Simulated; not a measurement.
Geometry relaxation, with input and output: Zr₂Se₄O (part 1 of 4)

The run: geometry relaxation of Zr₂Se₄O (slab, 14 atoms in the cell). Method and program: DFT PBEsol, scalar-relativistic, plane waves, PAW, spin-polarised.

The structure derives from an entry of the Crystallography Open Database. The input holds or restrains some coordinates. It belongs to a series of runs on one base structure; here: end point A relaxed. Figures and captions count atoms from 1; the log counts them from 0 in places.

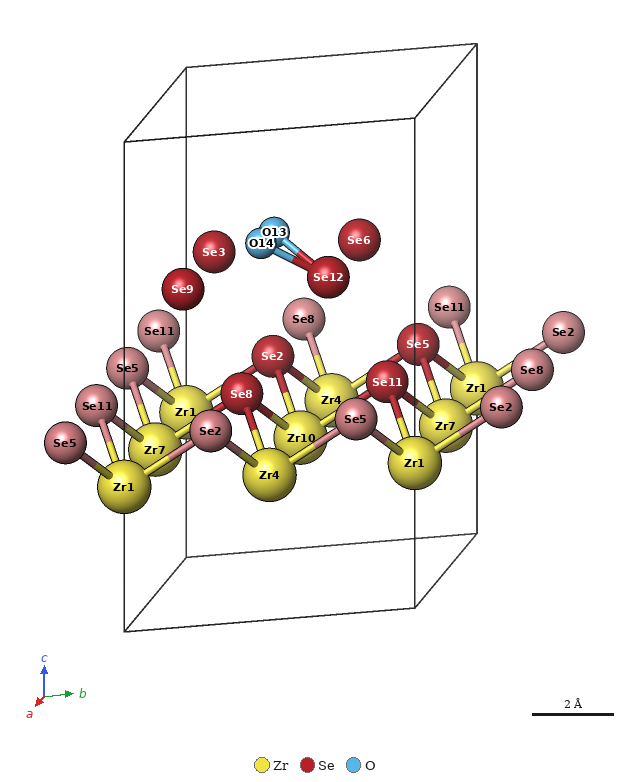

Fig. 1: The input geometry (ball-and-stick view of the cell of the calculation, with the vacuum cut short, seen slightly off an axis; neighbours outside the cell are drawn fainter; atoms are numbered from 1 in the order of the input). An atom can appear more than once, as a periodic image.

**Input file**
```yaml
crystal:
  lattice:
    - [7.596, 0.0, 0.0]
    - [-3.798, 6.578329, 0.0]
    - [0.0, 0.0, 15.644]
  atoms:
    - { symbol: Zr, position: [0.0, 0.0, 0.0639223] }
    - { symbol: Se, position: [0.1666667, 0.3333333, 0.1628739] }
    - { symbol: Se, position: [0.3333333, 0.1666667, 0.3607773] }
    - { symbol: Zr, position: [0.0, 0.5, 0.0639223] }
    - { symbol: Se, position: [0.1666667, 0.8333333, 0.1628739] }
    - { symbol: Se, position: [0.3333333, 0.6666667, 0.3607773] }
    - { symbol: Zr, position: [0.5, 0.0, 0.0639223] }
    - { symbol: Se, position: [0.6666667, 0.3333333, 0.1628739] }
    - { symbol: Se, position: [0.8333333, 0.1666667, 0.3607773] }
    - { symbol: Zr, position: [0.5, 0.5, 0.0639223] }
    - { symbol: Se, position: [0.6666667, 0.8333333, 0.1628739] }
    - { symbol: Se, position: [0.8333333, 0.6666667, 0.3607773] }
    - { symbol: O, position: [0.6074719, 0.4316837, 0.4157504], spin: 1.0 }
    - { symbol: O, position: [0.7765592, 0.4226587, 0.4189466] }
magnetization:
  spin_polarized: true
basis:
  ecutwfc: 420.0
kpoints:
  mp_grid: { grid: [2, 2, 1] }
hamiltonian:
  xc: pbesol
scf:
  occupations: { method: fermi_dirac, width: 0.05 }
  lower_state_search: "off"
relax:
  f_tol: 0.03
  max_steps: 60
  adjacent_minimum: "off"
  constraints: [{ sites: [0, 3, 6, 9] }]
```

Command:
```bash
dft run input.yaml --threads 4 --pin off --max-ram 10240MiB --backend cpu --events-out ev --progress --plain --runs-dir out
```

**Output**
```
Engine: dft, x86_64-unknown-linux-gnu
Pseudopotentials: kind: paw
Pseudopotential: Zr, paw, valence charge 12, recommended cutoff 420 eV (normal), Zr.paw
Pseudopotential: Se, paw, valence charge 16, recommended cutoff 420 eV (normal), Se.paw
Pseudopotential: O, paw, valence charge 6, recommended cutoff 420 eV (normal), O.paw
Functional definition: PBEsol
  exchange = pbesol_x
  correlation = pbesol_c
Crystal: 14 atoms, lattice volume = 781.715 Å³
Basis set: ecut = 420 eV, 15269 PW (Γ), exchange–correlation on 108×108×216 points (8 copies of the dense FFT grid, shifted against one another)
Bands: 114, of which v1, the nominal top of the filled ones, is band 94 counted from 1 (93 counted from 0)
Symmetry: 1 space group operations
Space group: P1 (ITA 1), of the structure as read, at distance tolerance 9.2e-5 Å
Magnetic group: BNS 1.1 (UNI 1), of the structure as read, at distance tolerance 9.2e-5 Å
k-points: 4
Non-local potential: Zr, projectors of the file, l = 0: 3, l = 1: 2, l = 2: 2, l = 3: 2
Non-local potential: Se, projectors of the file, l = 0: 2, l = 1: 2, l = 2: 3, l = 3: 1
Non-local potential: O, projectors of the file, l = 0: 2, l = 1: 2, l = 2: 1
PAW form: soft (Blöchl's): semilocal exchange-correlation on the pseudo side does not see the compensation charge
PAW frozen core: Zr, regenerated for the run's functional, and the local potential with it (the file was generated under x = pbe(κ = 0.804, μ = 0.2195149727645171), c = pbe(β = 0.06672455060314922))
PAW frozen core: Se, regenerated for the run's functional, and the local potential with it (the file was generated under x = pbe(κ = 0.804, μ = 0.2195149727645171), c = pbe(β = 0.06672455060314922))
PAW frozen core: O, regenerated for the run's functional, and the local potential with it (the file was generated under x = pbe(κ = 0.804, μ = 0.2195149727645171), c = pbe(β = 0.06672455060314922))
PAW one-centre angular grid: Zr, 590 points (default); XC on 64 Gauss nodes
PAW one-centre angular grid: Se, 590 points (default); XC on 64 Gauss nodes
PAW one-centre angular grid: O, 110 points (default); XC on 64 Gauss nodes
Starting moments: Σ|m| = 1 μB on 1 of 14 sites
Initial wavefunctions: pseudopotential atomic-orbital guess
Functional: x = pbesol(κ = 0.804, μ = 0.12345679012345678), c = pbesol(β = 0.046)
SCF iter   1: F=—  HF=-61021.818637 eV  |F-HF|=—  |Δ(HF+E_count)|=         —  Δρ=2.10e-2 (↑1.87e-2 ↓2.10e-2)  dr2=4.56e1  dr2_m=5.22e-1  M=0.167 μB ∫|m|=0.363 μB  β_m=0.30  ethr=3.10e-3  ⟨swp⟩=6.8  Hψ=3245  notcnv=0  defer=4
preconditioner: auto → LDOS  [metal: Δε(μ)=0.016 eV  Ē_g=6.867 eV  σ=0.050 eV  W_gap=0.08  n_scr=136 (ndim 8)  ℏωp=11.3 eV  f_vac=0.453  D(μ)=28.67/eV (n_scr^D=222)]
spin=Collinear: LDOS preconditioning applied to the charge; magnetization (m = ρ↑ − ρ↓) channel mixes plain (no charge-response kernel on spin).
SCF iter   2: F=—  HF=-61019.326391 eV  |F-HF|=—  |Δ(HF+E_count)|=    2.49e0  Δρ=1.44e-2 (↑1.27e-2 ↓1.44e-2)  dr2=2.17e1  dr2_m=2.93e-1  M=0.165 μB ∫|m|=0.315 μB  β_m=0.30  ethr=3.10e-3  ⟨swp⟩=2.0  Hψ=1154  notcnv=0  defer=35
SCF iter   3: F=—  HF=-61017.724136 eV  |F-HF|=—  |Δ(HF+E_count)|=    1.60e0  Δρ=7.23e-3 (↑7.23e-3 ↓6.93e-3)  dr2=1.39e0  dr2_m=1.52e-1  M=0.124 μB ∫|m|=0.302 μB  β_m=0.30  ethr=3.10e-3  ⟨swp⟩=3.2  Hψ=1349  notcnv=0  defer=35
SCF iter   4: F=—  HF=-61017.644331 eV  |F-HF|=—  |Δ(HF+E_count)|=   7.98e-2  Δρ=4.74e-3 (↑4.52e-3 ↓4.74e-3)  dr2=3.53e-1  dr2_m=9.60e-2  M=0.100 μB ∫|m|=0.260 μB  β_m=0.30  ethr=7.38e-4  ⟨swp⟩=2.6  Hψ=1163  notcnv=0  defer=22
SCF iter   5: F=—  HF=-61017.670857 eV  |F-HF|=—  |Δ(HF+E_count)|=   2.65e-2  Δρ=3.44e-3 (↑3.00e-3 ↓3.44e-3)  dr2=1.11e-1  dr2_m=6.06e-2  M=0.081 μB ∫|m|=0.227 μB  β_m=0.30  ethr=1.88e-4  ⟨swp⟩=3.5  Hψ=1233  notcnv=0  defer=22
SCF iter   6: F=—  HF=-61017.684741 eV  |F-HF|=—  |Δ(HF+E_count)|=   1.39e-2  Δρ=2.33e-3 (↑2.33e-3 ↓2.32e-3)  dr2=5.47e-3  dr2_m=3.76e-2  M=0.064 μB ∫|m|=0.203 μB  β_m=0.30  ethr=5.91e-5  ⟨swp⟩=2.0  Hψ=1224  notcnv=0  defer=22
SCF iter   7: F=—  HF=-61017.693158 eV  |F-HF|=—  |Δ(HF+E_count)|=   8.42e-3  Δρ=1.89e-3 (↑1.80e-3 ↓1.89e-3)  dr2=2.22e-3  dr2_m=2.40e-2  M=0.050 μB ∫|m|=0.180 μB  β_m=0.30  ethr=2.91e-6  ⟨swp⟩=2.0  Hψ=1230  notcnv=0  defer=22
SCF iter   8: F=—  HF=-61017.698026 eV  |F-HF|=—  |Δ(HF+E_count)|=   4.87e-3  Δρ=1.49e-3 (↑1.46e-3 ↓1.49e-3)  dr2=3.44e-4  dr2_m=1.55e-2  M=0.040 μB ∫|m|=0.160 μB  β_m=0.30  ethr=1.18e-6  ⟨swp⟩=2.0  Hψ=1194  notcnv=0  defer=22
Mixer restart at iter 8: flushing history
spin-set hold released at iteration 8 (site moments contracting): the magnetisation degrees of freedom join the quasi-Newton model from the next iteration; the mixer history was flushed
SCF iter   9: F=—  HF=-61017.700990 eV  |F-HF|=—  |Δ(HF+E_count)|=   2.96e-3  Δρ=1.21e-3 (↑1.17e-3 ↓1.21e-3)  dr2=1.62e-4  dr2_m=1.01e-2  M=0.031 μB ∫|m|=0.143 μB  β_m=0.52  ethr=1.83e-7  ⟨swp⟩=2.2  Hψ=1212  notcnv=0  defer=22
SCF iter  10: F=—  HF=-61017.706325 eV  |F-HF|=—  |Δ(HF+E_count)|=   5.34e-3  Δρ=2.87e-4 (↑2.84e-4 ↓2.87e-4)  dr2=2.97e-5  dr2_m=5.82e-4  M=0.002 μB ∫|m|=0.081 μB  β_m=0.78  ethr=8.64e-8  ⟨swp⟩=3.0  Hψ=1518  notcnv=0  defer=22
SCF iter  11: F=—  HF=-61017.706718 eV  |F-HF|=—  |Δ(HF+E_count)|=   3.93e-4  Δρ=6.05e-5 (↑5.92e-5 ↓6.05e-5)  dr2=3.63e-5  dr2_m=2.29e-5  M=-0.007 μB ∫|m|=0.055 μB  β_m=0.87  ethr=1.20e-8  ⟨swp⟩=5.0  Hψ=3143  notcnv=0
iter 12 did not close the SCF: its close was put off for a magnetic moment that had not settled (scf_convergence_deferred on its scf_iter line)
SCF iter  12: F=-61017.706738 eV  HF=-61017.706747 eV  |F-HF|=8.45e-6  |Δ(HF+E_count)|=   2.86e-5  Δρ=3.02e-5 (↑2.99e-5 ↓3.02e-5)  dr2=1.43e-5  dr2_m=5.38e-6  M=-0.008 μB ∫|m|=0.048 μB  β_m=0.91  ethr=1.20e-8  ⟨swp⟩=2.0  Hψ=3271  notcnv=0
iter 13 did not close the SCF: its close was put off for a magnetic moment that had not settled (scf_convergence_deferred on its scf_iter line)
SCF iter  13: F=-61017.706755 eV  HF=-61017.706754 eV  |F-HF|=8.07e-7  |Δ(HF+E_count)|=   7.67e-6  Δρ=1.48e-5 (↑1.48e-5 ↓1.47e-5)  dr2=1.09e-6  dr2_m=1.39e-6  M=-0.009 μB ∫|m|=0.043 μB  β_m=0.96  ethr=7.61e-9  ⟨swp⟩=2.0  Hψ=2546  notcnv=0
iter 14 did not close the SCF: its close was put off for a magnetic moment that had not settled (scf_convergence_deferred on its scf_iter line)
SCF iter  14: F=-61017.706758 eV  HF=-61017.706758 eV  |F-HF|=4.24e-7  |Δ(HF+E_count)|=   3.60e-6  Δρ=8.14e-6 (↑8.14e-6 ↓7.34e-6)  dr2=1.02e-6  dr2_m=2.86e-7  M=-0.008 μB ∫|m|=0.041 μB  β_m=0.91  ethr=5.77e-10  ⟨swp⟩=1.0  Hψ=2653  notcnv=0
iter 15 did not close the SCF: its close was put off for a magnetic moment that had not settled (scf_convergence_deferred on its scf_iter line)
SCF iter  15: F=-61017.706759 eV  HF=-61017.706759 eV  |F-HF|=1.27e-7  |Δ(HF+E_count)|=   8.69e-7  Δρ=3.50e-6 (↑3.44e-6 ↓3.50e-6)  dr2=3.94e-8  dr2_m=8.10e-8  M=-0.008 μB ∫|m|=0.040 μB  β_m=0.95  ethr=5.42e-10  ⟨swp⟩=1.0  Hψ=2151  notcnv=0
iter 16 did not close the SCF: its close was put off for a magnetic moment that had not settled (scf_convergence_deferred on its scf_iter line)
SCF iter  16: F=-61017.706759 eV  HF=-61017.706759 eV  |F-HF|=7.16e-8  |Δ(HF+E_count)|=   3.47e-7  Δρ=2.72e-6 (↑2.72e-6 ↓2.56e-6)  dr2=3.65e-8  dr2_m=4.67e-8  M=-0.007 μB ∫|m|=0.040 μB  β_m=0.98  ethr=2.10e-11  ⟨swp⟩=1.0  Hψ=2705  notcnv=0
SCF iter  17: F=-61017.706760 eV  HF=-61017.706760 eV  |F-HF|=6.66e-8  |Δ(HF+E_count)|=   4.06e-7  Δρ=2.07e-6 (↑1.95e-6 ↓2.07e-6)  dr2=1.19e-8  dr2_m=2.79e-8  M=-0.006 μB ∫|m|=0.040 μB  ethr=1.94e-11  ⟨swp⟩=1.0  Hψ=2713  notcnv=0
SCF 1 converged in 17 iterations: F = -61017.706760 eV  dr2 = 1.19e-8
  greatest PAW one-centre occupation: 1.000 electrons in one spin orbital (limit 2), on the Se atom at site 11 (counted from 0), in its partial waves of l = 2
relax step   1: F+E_penalty+E_count = -61017.70675974 eV  Δ(F+E_penalty+E_count) = +0.000e0 eV  max|allowed force component| = 4.708e0 eV/Å  Δτ_max = 0.0000 Å  (17 SCF iters, dr2 threshold 2.25e-5 eV, accepted)
Initial density: handed on by an earlier stage of this run
Starting moments: Σ|m| = 1 μB on 1 of 14 sites; this step starts from the density that it was given
[...]
Initial wavefunctions: those handed on with the density
preconditioner: auto → LDOS  [metal: Δε(μ)=0.003 eV  Ē_g=6.345 eV  σ=0.050 eV  W_gap=0.02  n_scr=136 (ndim 8)  ℏωp=11.3 eV  f_vac=0.459  D(μ)=17.80/eV (n_scr^D=112)]
spin=Collinear: LDOS preconditioning applied to the charge; magnetization (m = ρ↑ − ρ↓) channel mixes plain (no charge-response kernel on spin).
the starting moments were not kept: the SCF closed with an absolute magnetisation of 2.6e-2 μB, where they sum to 1 μB in size (1 site). That is at most 0.1 of that sum. Measured as dr2_m measures the in/out step, that magnetisation stands 1.3e-5 eV from none, at or under the dr2_threshold of 1.0e-4 eV: it is no larger than a step whose dr2_m would equal this threshold.
The SCF converged. Along the directions that its mixing steps explored, a Ritz value of the dielectric operator 1 − χ₀K read negative at each of the last 4 readings (its real part and the size of its imaginary part sum to between -0.29 and -0.18).
relax step   2: F+E_penalty+E_count = -61018.52711212 eV  Δ(F+E_penalty+E_count) = -8.204e-1 eV  max|allowed force component| = 2.817e0 eV/Å  Δτ_max = 0.1950 Å  (26 SCF iters, dr2 threshold 1.00e-4 eV, accepted)
preconditioner: auto → LDOS  [metal: Δε(μ)=0.006 eV  Ē_g=6.422 eV  σ=0.050 eV  W_gap=0.03  n_scr=136 (ndim 8)  ℏωp=11.3 eV  f_vac=0.466  D(μ)=17.35/eV (n_scr^D=110)]
spin=Collinear: LDOS preconditioning applied to the charge; magnetization (m = ρ↑ − ρ↓) channel mixes plain (no charge-response kernel on spin).
the starting moments were not kept: the SCF closed with an absolute magnetisation of 1.9e-2 μB, where they sum to 1 μB in size (1 site). That is at most 0.1 of that sum.
The SCF converged. Along the directions that its mixing steps explored, a Ritz value of the dielectric operator 1 − χ₀K read negative at each of the last 4 readings (its real part and the size of its imaginary part sum to between -0.27 and -0.18).
relax step   3: F+E_penalty+E_count = -61018.97292037 eV  Δ(F+E_penalty+E_count) = -4.458e-1 eV  max|allowed force component| = 1.289e0 eV/Å  Δτ_max = 0.1947 Å  (58 SCF iters, accepted)
preconditioner: auto → LDOS  [metal: Δε(μ)=0.055 eV  Ē_g=6.450 eV  σ=0.050 eV  W_gap=0.27  n_scr=136 (ndim 8)  ℏωp=11.3 eV  f_vac=0.471  D(μ)=13.73/eV (n_scr^D=68)]
spin=Collinear: LDOS preconditioning applied to the charge; magnetization (m = ρ↑ − ρ↓) channel mixes plain (no charge-response kernel on spin).
the starting moments were not kept: the SCF closed with an absolute magnetisation of 9.7e-3 μB, where they sum to 1 μB in size (1 site). That is at most 0.1 of that sum.
The SCF converged. Along the directions that its mixing steps explored, a Ritz value of the dielectric operator 1 − χ₀K read negative at each of the last 4 readings (its real part and the size of its imaginary part sum to between -0.15 and -0.067).
relax step   4: F+E_penalty+E_count = -61019.52500832 eV  Δ(F+E_penalty+E_count) = -5.521e-1 eV  max|allowed force component| = 1.615e0 eV/Å  Δτ_max = 0.1948 Å  (58 SCF iters, accepted)
preconditioner: auto → LDOS  [metal: Δε(μ)=0.085 eV  Ē_g=6.524 eV  σ=0.050 eV  W_gap=0.37  n_scr=136 (ndim 8)  ℏωp=11.3 eV  f_vac=0.478  D(μ)=10.52/eV (n_scr^D=48)]
spin=Collinear: LDOS preconditioning applied to the charge; magnetization (m = ρ↑ − ρ↓) channel mixes plain (no charge-response kernel on spin).
the starting moments were not kept: the SCF closed with an absolute magnetisation of 6.5e-4 μB, where they sum to 1 μB in size (1 site). That is at most 0.1 of that sum. Measured as dr2_m measures the in/out step, that magnetisation stands 1.0e-8 eV from none, at or under the dr2_threshold of 1.0e-7 eV: it is no larger than a step whose dr2_m would equal this threshold.
The SCF converged. Along the directions that its mixing steps explored, a Ritz value of the dielectric operator 1 − χ₀K read negative at each of the last 4 readings (its real part and the size of its imaginary part sum to between -0.28 and -0.27).
relax step   5: F+E_penalty+E_count = -61020.36390411 eV  Δ(F+E_penalty+E_count) = -8.389e-1 eV  max|allowed force component| = 2.277e0 eV/Å  Δτ_max = 0.1991 Å  (29 SCF iters, accepted)
preconditioner: auto → LDOS  [metal: Δε(μ)=0.073 eV  Ē_g=6.701 eV  σ=0.050 eV  W_gap=0.33  n_scr=136 (ndim 8)  ℏωp=11.3 eV  f_vac=0.487  D(μ)=10.05/eV (n_scr^D=36)]
spin=Collinear: LDOS preconditioning applied to the charge; magnetization (m = ρ↑ − ρ↓) channel mixes plain (no charge-response kernel on spin).
the starting moments were not kept: the SCF closed with an absolute magnetisation of 3.3e-4 μB, where they sum to 1 μB in size (1 site). That is at most 0.1 of that sum. Measured as dr2_m measures the in/out step, that magnetisation stands 3.0e-9 eV from none, at or under the dr2_threshold of 1.0e-7 eV: it is no larger than a step whose dr2_m would equal this threshold.
The SCF converged. Along the directions that its mixing steps explored, a Ritz value of the dielectric operator 1 − χ₀K read negative at each of the last 4 readings (its real part and the size of its imaginary part sum to between -0.26 and -0.23).
relax step   6: F+E_penalty+E_count = -61021.28743495 eV  Δ(F+E_penalty+E_count) = -9.235e-1 eV  max|allowed force component| = 1.731e0 eV/Å  Δτ_max = 0.1947 Å  (27 SCF iters, accepted)
preconditioner: auto → LDOS  [metal: Δε(μ)=0.080 eV  Ē_g=6.849 eV  σ=0.050 eV  W_gap=0.37  n_scr=136 (ndim 8)  ℏωp=11.3 eV  f_vac=0.495  D(μ)=12.67/eV (n_scr^D=68)]
spin=Collinear: LDOS preconditioning applied to the charge; magnetization (m = ρ↑ − ρ↓) channel mixes plain (no charge-response kernel on spin).
the starting moments were not kept: the SCF closed with an absolute magnetisation of 7.6e-4 μB, where they sum to 1 μB in size (1 site). That is at most 0.1 of that sum. Measured as dr2_m measures the in/out step, that magnetisation stands 1.4e-8 eV from none, at or under the dr2_threshold of 1.0e-7 eV: it is no larger than a step whose dr2_m would equal this threshold.
The SCF converged. Along the directions that its mixing steps explored, a Ritz value of the dielectric operator 1 − χ₀K read negative at each of the last 4 readings (its real part and the size of its imaginary part sum to between -0.24 and -0.24).
  greatest PAW one-centre occupation: 1.000 electrons in one spin orbital (limit 2), on the Se atom at site 2 (counted from 0), in its partial waves of l = 2
relax step   7: F+E_penalty+E_count = -61022.00953863 eV  Δ(F+E_penalty+E_count) = -7.221e-1 eV  max|allowed force component| = 2.161e0 eV/Å  Δτ_max = 0.1954 Å  (26 SCF iters, accepted)
preconditioner: auto → LDOS  [metal: Δε(μ)=0.052 eV  Ē_g=6.965 eV  σ=0.050 eV  W_gap=0.26  n_scr=136 (ndim 8)  ℏωp=11.3 eV  f_vac=0.499  D(μ)=13.27/eV (n_scr^D=68)]
spin=Collinear: LDOS preconditioning applied to the charge; magnetization (m = ρ↑ − ρ↓) channel mixes plain (no charge-response kernel on spin).
the starting moments were not kept: the SCF closed with an absolute magnetisation of 1.2e-3 μB, where they sum to 1 μB in size (1 site). That is at most 0.1 of that sum. Measured as dr2_m measures the in/out step, that magnetisation stands 4.0e-8 eV from none, at or under the dr2_threshold of 1.0e-7 eV: it is no larger than a step whose dr2_m would equal this threshold.
The SCF converged. Along the directions that its mixing steps explored, a Ritz value of the dielectric operator 1 − χ₀K read negative at each of the last 4 readings (its real part and the size of its imaginary part sum to between -0.17 and -0.15).
```

The PBEsol relaxation behind this (14 atoms in its input) took 14 min of wall time on 4 threads of Intel Xeon Platinum 8375C (Ice Lake), with a peak memory of 2.5 GiB. The host was shared with other jobs. The program was a development build.
